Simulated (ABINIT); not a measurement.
# A GW chain in ABINIT: CsI (Pm-3m), part 2 of 2

Wanted: ground state, empty states, screening and self-energy for CsI (Pm-3m).

ABINIT 10.8.3; LDA and many-body steps on it, plane waves. Known limits of the many-body steps: not at the basis limit; no spin-orbit coupling; coarse k mesh.

So far. Step 2 (Ground state): The gap is indirect, with the least direct gap 0.09 eV higher. Step 3 (Bands along the symmetry lines): The gap is 3.524 eV, as in the run before at this level.

## Step 4: Empty states on the mesh, 2×2×2 mesh, 77 bands

Level of this step: DFT, LDA, plane waves, norm-conserving pseudopotentials (ABINIT).

The sums over transitions need many empty states on a uniform mesh; this step solves for them.

run.abi

```
acell 3*1.0 Angstrom
rprim 
  4.566700000000 0.000000000000 0.000000000000
  0.000000000000 4.566700000000 0.000000000000
  0.000000000000 0.000000000000 4.566700000000
ntypat 2
znucl 55 53
natom 2
typat 1 2
xred 
  0.000000000000 0.000000000000 0.000000000000
  0.500000000000 0.500000000000 0.500000000000
pp_dirpath "pseudos"
pseudos "Cs.upf, I.upf"
ecut 31
ngkpt 2 2 2
nshiftk 1
shiftk 0 0 0
kptopt 1
chksymbreak 0
iscf -2
irdden 1
istwfk *1
nband 77
nbdbuf 6
tolwfr 1e-09
nstep 60
prtvol 0
indata_prefix "in"
outdata_prefix "out"
tmpdata_prefix "tmp"
```

Started as:

```
> OMP_NUM_THREADS=1 mpirun -n 4 abinit run.abi > log
```

Numbers of over 12 decimals in the logs are rounded to 6 here.

Log:

```text
.Version 10.8.3 of ABINIT. v10.8.2 released Aug 2026.

 Symmetries : space group Pm -3 m (#221); Bravais cP (primitive cubic)
[... echo of the input left out ...]
== DATASET  1 ==================================================================
-   mpi_nproc: 4, omp_nthreads: 1 (-1 if OMP is not activated)

--- !DatasetInfo
iteration_state: {dtset: 1, }
dimensions: {natom: 2, nkpt: 4, mband: 77, nsppol: 1, nspinor: 1, nspden: 1, mpw: 5400, }
cutoff_energies: {ecut:  31.0, pawecutdg:  -1.0, }
electrons: {nelect:   1.60000000E+01, charge:   0.00000000E+00, occopt:   1.00000000E+00, tsmear:   1.00000000E-02, }

 Real(R)+Recip(G) space primitive vectors, cartesian coordinates (Bohr,Bohr^-1):
 R(1)=  8.6298123  0.0000000  0.0000000  G(1)=  0.1158774  0.0000000  0.0000000
 R(2)=  0.0000000  8.6298123  0.0000000  G(2)=  0.0000000  0.1158774  0.0000000
 R(3)=  0.0000000  0.0000000  8.6298123  G(3)=  0.0000000  0.0000000  0.1158774
 Unit cell volume ucvol=  6.4269371E+02 bohr^3
 Angles (23,13,12)=  9.00000000E+01  9.00000000E+01  9.00000000E+01 degrees

 getcut: wavevector=  0.0000  0.0000  0.0000  ngfft=  45  45  45
         ecut(hartree)=     31.000   => boxcut(ratio)=   2.03425

--- Pseudopotential description ------------------------------------------------
- Cs Generated using ONCVPSP code by D. R. Hamann
- 55.00000   9.00000  201201                  znucl, zion, pspdat
12 -1012 3 -1 2328                            pspcod,pspxc,lmax,lloc,mmax
     nproj     2     2     2     2
  pspatm : epsatm=   21.68725381
         --- l  ekb(1:nproj) -->
             0    6.247599    0.778427
             1    6.343167    0.797067
             2    3.778962    0.917083
[...]
pspatm: atomic psp has been read  and splines computed

- I Generated using ONCVPSP code by D. R. Hamann
- 53.00000   7.00000  180309                  znucl, zion, pspdat
12 -1012 2 -1 1182                            pspcod,pspxc,lmax,lloc,mmax
     nproj     2     2     2     0
  pspatm : epsatm=   17.18700033
         --- l  ekb(1:nproj) -->
[...]
pspatm: atomic psp has been read  and splines computed

--------------------------------------------------------------------------------

================================================================================
 prteigrs : about to open file out_EIG
 Non-SCF case, kpt    1 (  0.00000  0.00000  0.00000), residuals and eigenvalues=
  9.84E-10  9.43E-10  1.94E-10  3.84E-10  5.84E-10  3.34E-10  5.38E-10  8.26E-10
  1.92E-10  3.74E-10  6.52E-10  2.52E-10  4.69E-10  6.50E-10  2.80E-10  7.62E-10
  2.11E-10  3.13E-10  5.48E-10  1.70E-10  5.70E-10  8.43E-10  8.88E-10  2.12E-10
[...]
1.38E-06  1.25E-05  3.68E-05  1.29E-04  8.87E-06
 -7.0512E-01 -3.5072E-01 -2.1357E-01 -2.1357E-01 -2.1357E-01  4.1655E-02
  4.1655E-02  4.1655E-02  1.7439E-01  1.9144E-01  1.9144E-01  3.2851E-01
  3.2851E-01  3.2851E-01  4.1929E-01  4.1929E-01  4.5970E-01  4.5970E-01
[...]
1.2315E+00  1.2572E+00  1.2572E+00  1.3076E+00  1.3076E+00  1.3076E+00
  1.3197E+00  1.3197E+00  1.3197E+00  1.3243E+00  1.3506E+00  1.4376E+00
  1.4376E+00  1.4682E+00  1.4684E+00  1.4685E+00  1.4848E+00
 prteigrs : prtvol=0 or 1, do not print more k-points.

--- !ResultsGS
iteration_state: {dtset: 1, }
comment   : Summary of ground state results
lattice_vectors:
- [  8.6298123,   0.0000000,   0.0000000, ]
- [  0.0000000,   8.6298123,   0.0000000, ]
- [  0.0000000,   0.0000000,   8.6298123, ]
lattice_lengths: [   8.62981,    8.62981,    8.62981, ]
lattice_angles: [ 90.000,  90.000,  90.000, ] # degrees, (23, 13, 12)
lattice_volume:   6.4269371E+02
convergence: {deltae:  0.000E+00, res2:  0.000E+00, residm:  9.937E-10, diffor:  0.000E+00, }
etotal    :  -3.65679244E+01
entropy   :   0.00000000E+00
fermie    :   4.48929703E-02
cartesian_stress_tensor: null
pressure_GPa: null
xred      :
- [  0.0000E+00,   0.0000E+00,   0.0000E+00, Cs]
- [  5.0000E-01,   5.0000E-01,   5.0000E-01,  I]
cartesian_forces: null
force_length_stats: {min: null, max: null, mean: null, }

 Integrated electronic density in atomic spheres:
 ------------------------------------------------
 Atom  Sphere_radius  Integrated_density
[...]
================================================================================

 ----iterations are completed or convergence reached----

 Mean square residual over all n,k,spin=   51.755E-11; max=  99.374E-11
 reduced coordinates (array xred) for    2 atoms
       0.000000000000      0.000000000000      0.000000000000
       0.500000000000      0.500000000000      0.500000000000

 cartesian coordinates (angstrom) at end:
    1      0.000000     0.000000     0.000000
    2      2.283350     2.283350     2.283350
 length scales=  1.889726125908  1.889726125908  1.889726125908 bohr
              =  1.000000000000  1.000000000000  1.000000000000 angstroms
 prteigrs : about to open file out_EIG
 Eigenvalues (hartree) for nkpt=   4  k points:
 kpt#   1, nband= 77, wtk=  0.12500, kpt=  0.0000  0.0000  0.0000 (reduced coord)
[...]
1.21049    1.21049    1.23149    1.23149    1.23149    1.25719    1.25719    1.30761
   1.30761    1.30761    1.31971    1.31971    1.31971    1.32429    1.35061    1.43760
   1.43760    1.46820    1.46836    1.46849    1.48482
 prteigrs : prtvol=0 or 1, do not print more k-points.

== END DATASET(S) ==============================================================
================================================================================

 -outvars: echo values of variables after computation  --------
            nband          77
             nkpt           4
          spgroup         221
 [... the other variables as echoed above ...]

 Calculation completed.
```

Elapsed: 17 s, on 4 MPI ranks of Intel Xeon Platinum 8375C at 2.90GHz (Ice Lake), shared host; peak memory 0.33 GiB; 68 s of CPU time.

Numbers from this step:

* gap: 3.524 eV
* k of the valence top: 0.5, 0.5, 0
* k of the conduction bottom: 0, 0, 0
* least direct gap: 3.612 eV
* k points computed: 4
* lowest point of the top converged band, above the valence top: 35.53 eV

On this mesh the gap is 3.524 eV.

## Step 5: Screening, 2×2×2 mesh, 71 bands, screening to 106.1 eV

The RPA dielectric matrix is built and inverted for each q.

This step: RPA screening on LDA, plane waves, norm-conserving pseudopotentials.

Changes to run.abi since step 4:

```diff
@@ -20,10 +20,11 @@
 chksymbreak 0
-iscf -2
-irdden 1
 istwfk *1
-nband 77
-nbdbuf 6
-tolwfr 1e-09
-nstep 60
-prtvol 0
+occopt 1
+irdwfk 1
+optdriver 3
+nband 71
+ecuteps 3.9
+inclvkb 2
+awtr 1
+symchi 1
 indata_prefix "in"
```

Log:

```text
.Version 10.8.3 of ABINIT. v10.8.2 released Aug 2026.

 Symmetries : space group Pm -3 m (#221); Bravais cP (primitive cubic)
[... echo of the input left out ...]
== DATASET  1 ==================================================================
-   mpi_nproc: 4, omp_nthreads: 1 (-1 if OMP is not activated)

--- !DatasetInfo
iteration_state: {dtset: 1, }
dimensions: {natom: 2, nkpt: 4, mband: 71, nsppol: 1, nspinor: 1, nspden: 1, mpw: 5400, }
cutoff_energies: {ecut:  31.0, pawecutdg:  -1.0, }
electrons: {nelect:   1.60000000E+01, charge:   0.00000000E+00, occopt:   1.00000000E+00, tsmear:   1.00000000E-02, }

 SCREENING: Calculation of the susceptibility and dielectric matrices

 Based on a program developped by R.W. Godby, V. Olevano, G. Onida, and L. Reining.
 Incorporated in ABINIT by V. Olevano, G.-M. Rignanese, and M. Torrent.
.Using double precision arithmetic ; gwpc =  8

[... cell and pseudopotentials left out ...]
--------------------------------------------------------------------------------

 ==== K-mesh for the wavefunctions ====
 Number of points in the irreducible wedge :     4
[... list of points left out ...]
 Together with 48 symmetry operations and time-reversal symmetry
 yields     8 points in the full Brillouin Zone.

 ==== Q-mesh for the screening function ====
 Number of points in the irreducible wedge :     4
[... list of points left out ...]
 Together with 48 symmetry operations and time-reversal symmetry
 yields     8 points in the full Brillouin Zone.

 setmesh: FFT mesh size selected  =    30x   30x   30
          total number of points  =        27000

 vcoul_init : cutoff-mode = AUXILIARY_FUNCTION
 q-points for optical limit:   1
     1)      0.000010    0.000020    0.000030

- screening: taking advantage of time-reversal symmetry
- Maximum band index for partially occupied states nbvw = 8
- Remaining bands to be divided among processors   nbcw = 63
- Number of bands treated by each node ~15

 Number of electrons calculated from density =   16.0000; Expected =   16.0000
 average of density, n =  0.024895
 r_s =    2.1245
 omega_plasma =   15.2200 [eV]

 calculating chi0 at frequencies [eV] :
  1    0.000000E+00    0.000000E+00
  2    0.000000E+00    1.521996E+01

--------------------------------------------------------------------------------
  q-point number  1        q = ( 0.000000, 0.000000, 0.000000) [r.l.u.]
--------------------------------------------------------------------------------
[... chi0 elements left out ...]
 For q-point:  0.000010 0.000020 0.000030
  dielectric constant =   4.3845
  dielectric constant without local fields =   5.2101

  Average fulfillment of the sum rule on Im[epsilon] for q-point    1 :     77.37  [%]
[... wings left out ...]
  q-point number  2        q = ( 0.500000, 0.000000, 0.000000) [r.l.u.]
--------------------------------------------------------------------------------
[... chi0 elements left out ...]
  Average fulfillment of the sum rule on Im[epsilon] for q-point    2 :     89.28  [%]

 [... 2 further q-points ...]
```

The job ended after 6.2 s (4 MPI ranks; peak memory 0.64 GiB).

Numbers from this step:

| Item | Value |
| --- | --- |
| ε∞ with local fields, on this mesh, along the program's q direction | 4.385 |
| the same without local fields | 5.210 |
| plasma frequency | 15.22 eV |
| plane waves in the screening matrix | 251 |

Local fields lower ε∞ by 16 %. On a Γ-centred mesh this coarse the value itself is usually too large, while a short band sum pulls it down.

## Step 6: Self-energy, 2×2×2 mesh, 71 bands, screening to 106.1 eV

The self-energy is evaluated for the states that the input lists, and the levels follow from it, in one-shot runs by the linearised quasiparticle equation.

This step: G0W0 on LDA, plane waves, norm-conserving pseudopotentials.

Changes to run.abi since step 5:

```diff
@@ -23,8 +23,17 @@
 irdwfk 1
-optdriver 3
+optdriver 4
 nband 71
+gwcalctyp 0
+ecutsigx 31
+symsigma 1
+nkptgw 2
+kptgw 
+  0.5000000000 0.5000000000 0.0000000000
+  0.0000000000 0.0000000000 0.0000000000
+bdgw 
+  6 10
+  6 11
 ecuteps 3.9
-inclvkb 2
-awtr 1
-symchi 1
+irdscr 1
+ppmodel 1
 indata_prefix "in"
```

Log:

```text
.Version 10.8.3 of ABINIT. v10.8.2 released Aug 2026.

 Symmetries : space group Pm -3 m (#221); Bravais cP (primitive cubic)
[... echo of the input left out ...]
== DATASET  1 ==================================================================
-   mpi_nproc: 4, omp_nthreads: 1 (-1 if OMP is not activated)

--- !DatasetInfo
iteration_state: {dtset: 1, }
dimensions: {natom: 2, nkpt: 4, mband: 71, nsppol: 1, nspinor: 1, nspden: 1, mpw: 5400, }
cutoff_energies: {ecut:  31.0, pawecutdg:  -1.0, }
electrons: {nelect:   1.60000000E+01, charge:   0.00000000E+00, occopt:   1.00000000E+00, tsmear:   1.00000000E-02, }

 SIGMA: Calculation of the GW corrections

 Based on a program developped by R.W. Godby, V. Olevano, G. Onida, and L. Reining.
 Incorporated in ABINIT by V. Olevano, G.-M. Rignanese, and M. Torrent.
.Using double precision arithmetic ; gwpc =  8

[... cell and pseudopotentials left out ...]
--------------------------------------------------------------------------------

 ==== K-mesh for the wavefunctions ====
 Number of points in the irreducible wedge :     4
[... list of points left out ...]
 Together with 48 symmetry operations and time-reversal symmetry
 yields     8 points in the full Brillouin Zone.

 ==== Q-mesh for screening function ====
 Number of points in the irreducible wedge :     4
[... list of points left out ...]
 Together with 48 symmetry operations and time-reversal symmetry
 yields     8 points in the full Brillouin Zone.

 vcoul_init : cutoff-mode = AUXILIARY_FUNCTION
 q-points for optical limit:   1
     1)      0.000010    0.000020    0.000030
 setmesh: FFT mesh size selected  =    45x   45x   45
          total number of points  =        91125

 Number of electrons calculated from density =   16.0000; Expected =   16.0000
 average of density, n =  0.024895
 r_s =    2.1245
 omega_plasma =   15.2200 [eV]

 === KS Band Gaps ===
  >>>> For spin  1
   Minimum direct gap =   3.6119 [eV], located at k-point      :   0.0000  0.0000  0.0000
   Fundamental gap    =   3.5238 [eV], Top of valence bands at :   0.5000  0.5000  0.0000
                                       Bottom of conduction at :   0.0000  0.0000  0.0000
 SIGMA fundamental parameters:
 PLASMON POLE MODEL  1
 number of plane-waves for SigmaX                 5257
 number of plane-waves for SigmaC and W            251
 number of plane-waves for wavefunctions          5257
 number of bands                                    71
 number of independent spin polarizations            1
 number of spinorial components                      1
 number of k-points in IBZ                           4
 number of q-points in IBZ                           4
 number of symmetry operations                      48
 number of k-points in BZ                            8
 number of q-points in BZ                            8
 number of frequencies for dSigma/dE                 9
 frequency step for dSigma/dE [eV]                0.25
 number of omega for Sigma on real axis              0
 max omega for Sigma on real axis  [eV]           0.00
 zcut for avoiding poles [eV]                     0.10

 EPSILON^-1 parameters (SCR file):
 dimension of the eps^-1 matrix on file            251
 dimension of the eps^-1 matrix used               251
 number of plane-waves for wavefunctions          5257
 number of bands                                    71
 number of q-points in IBZ                           4
 number of frequencies                               2
 number of real frequencies                          1
 number of imag frequencies                          1

 matrix elements of self-energy operator (all in [eV])

 Perturbative Calculation

--- !SelfEnergy_ee
iteration_state: {dtset: 1, }
kpoint     : [   0.500,    0.500,    0.000, ]
spin       : 1
KS_gap     :    4.002
QP_gap     :    5.735
Delta_QP_KS:    1.733
data: !SigmaeeData |
     Band     E0 <VxcDFT>   SigX SigC(E0)      Z dSigC/dE  Sig(E)    E-E0       E
        6   0.350 -10.663 -13.698   1.980   0.799  -0.252 -11.505  -0.842  -0.492
        7   0.350 -10.663 -13.698   1.980   0.799  -0.252 -11.505  -0.842  -0.492
        8   1.222 -11.107 -14.121   2.043   0.799  -0.251 -11.883  -0.776   0.446
        9   5.224  -7.252  -2.994  -3.107   0.831  -0.203  -6.295   0.957   6.181
       10   5.954  -7.778  -3.378  -3.101   0.832  -0.202  -6.698   1.080   7.035

--- !SelfEnergy_ee
iteration_state: {dtset: 1, }
kpoint     : [   0.000,    0.000,    0.000, ]
spin       : 1
KS_gap     :    3.612
QP_gap     :    5.415
Delta_QP_KS:    1.803
data: !SigmaeeData |
     Band     E0 <VxcDFT>   SigX SigC(E0)      Z dSigC/dE  Sig(E)    E-E0       E
        6   1.133 -11.097 -14.092   2.019   0.799  -0.251 -11.877  -0.780   0.354
        7   1.133 -11.097 -14.092   2.019   0.799  -0.251 -11.877  -0.780   0.354
        8   1.133 -11.097 -14.092   2.019   0.799  -0.251 -11.877  -0.780   0.354
        9   4.745  -7.332  -2.931  -3.176   0.835  -0.197  -6.309   1.024   5.769
       10   5.209  -7.250  -3.012  -3.083   0.830  -0.204  -6.291   0.959   6.168
       11   5.209  -7.250  -3.012  -3.083   0.830  -0.204  -6.291   0.959   6.168

== END DATASET(S) ==============================================================
================================================================================

 -outvars: echo values of variables after computation  --------
           etotal      0.0000000000E+00
            nband          71
             nkpt           4
          spgroup         221
 [... the other variables as echoed above ...]

 Calculation completed.
```

It took 6.6 s on 4 MPI ranks; peak memory 0.64 GiB.

Numbers from this step:

- G0W0 gap on the points computed: 5.323 eV
- starting gap on the mesh: 3.524 eV
- k of the valence top: 0.5, 0.5, 0
- k of the conduction bottom: 0, 0, 0
- Z at the valence top: 0.799
- Z at the conduction bottom: 0.835
- least direct G0W0 gap on the computed points: 5.415 eV

The gap on the mesh goes from 3.52 eV to 5.32 eV, a correction of +1.80 eV.

Limits: finite bands, cutoff and mesh; no spin-orbit coupling; coarse k mesh. v1 is the top filled band, c1 the lowest empty one. The levels before and after the correction (eV, zero at the valence-band top of each column):

```
           conduction bottom  valence top
Kohn-Sham               3.52         0.00
     G0W0               5.32         0.00
```

```
                       level  energy (eV)
Kohn-Sham  (0.5 0.5 0) v3-v2       -0.872
Kohn-Sham     (0.5 0.5 0) v1        0.000
Kohn-Sham     (0.5 0.5 0) c1        4.002
Kohn-Sham     (0.5 0.5 0) c2        4.733
Kohn-Sham            Γ v3-v1       -0.088
Kohn-Sham               Γ c1        3.524
Kohn-Sham            Γ c2-c3        3.988
     G0W0  (0.5 0.5 0) v3-v2       -0.938
     G0W0     (0.5 0.5 0) v1        0.000
     G0W0     (0.5 0.5 0) c1        5.735
     G0W0     (0.5 0.5 0) c2        6.589
     G0W0            Γ v3-v1       -0.092
     G0W0               Γ c1        5.323
     G0W0            Γ c2-c3        5.722
```

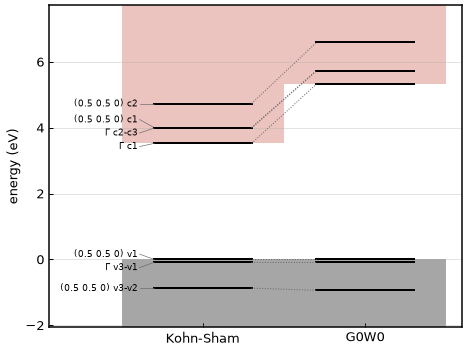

Levels before and after the correction. Shaded: valence and conduction bands.

## Step 7: Where the time went

Times are wall times on 4 MPI ranks of Intel Xeon Platinum 8375C at 2.90GHz (Ice Lake), shared host, good to a factor of about two.

```
                          step   time  share  memory (GiB)
                  ground state  8.9 s   14 %          0.34
bands along the symmetry lines   24 s   38 %          0.35
      empty states on the mesh   17 s   27 %          0.33
                     screening  6.2 s   10 %          0.64
                   self-energy  6.6 s   10 %          0.64
```

## Step 8: Summary of results

- LDA gap: 3.52 eV, indirect
- G0W0 gap on the mesh: 5.32 eV
- GW settings: 2×2×2 mesh, 71 bands, screening to 106.1 eV, Godby-Needs plasmon pole
- known limits: not at the basis limit; no spin-orbit coupling; coarse k mesh

G0W0 moves the gap on the mesh from 3.52 eV to 5.32 eV (+1.80 eV), with Z of 0.80 and 0.83 at the edges. Local fields lower the RPA ε∞ on this mesh from 5.21 to 4.38; a Γ-centred mesh this coarse tends to raise both, most where the direct gap is narrow, while a short band sum lowers them. Only 2 of the mesh's irreducible points were corrected, so a valley elsewhere could overtake. Bands and cutoff are finite, so the gap is not at the basis limit. The miss can reach some tenths of an eV and take either sign; the mesh is an error of its own. In the G0W0 run levels were corrected at 2 k points alone, so a gap called «on the mesh» is the least over those, and an edge elsewhere would be missed. The 2×2×2 mesh is coarse for this cell, which bears on the long-range parts of exchange and screening. The many-body steps are scalar-relativistic: spin-orbit coupling is not in them.

[Paths, hosts, dates, memory and timing lines, banners, echoed tables and standing remarks are left out of the program output.]

[Logs are printed without paths, hosts, clocks, repeated set-up lines and the standing remarks that a program may print on its own settings, such as how far it seeks lower states.]

[Runs of the session that timed out or met a known fault of the program may be left out.]

[Hosts, paths, dates, database ids (printed as entryN), source tags and the programs' standing remarks are cut or masked in the printed files.]

[G0W0 gaps are taken among the corrected bands and points alone; a level outside them can change the order at an edge.]

[Where the unnamed code stands beside ABINIT at settings called matched, ABINIT's density can come from a denser mesh and the files from another edition; pairs whose starting gaps differed by over 0.03 eV were left out, so agreement reads better than it is.]
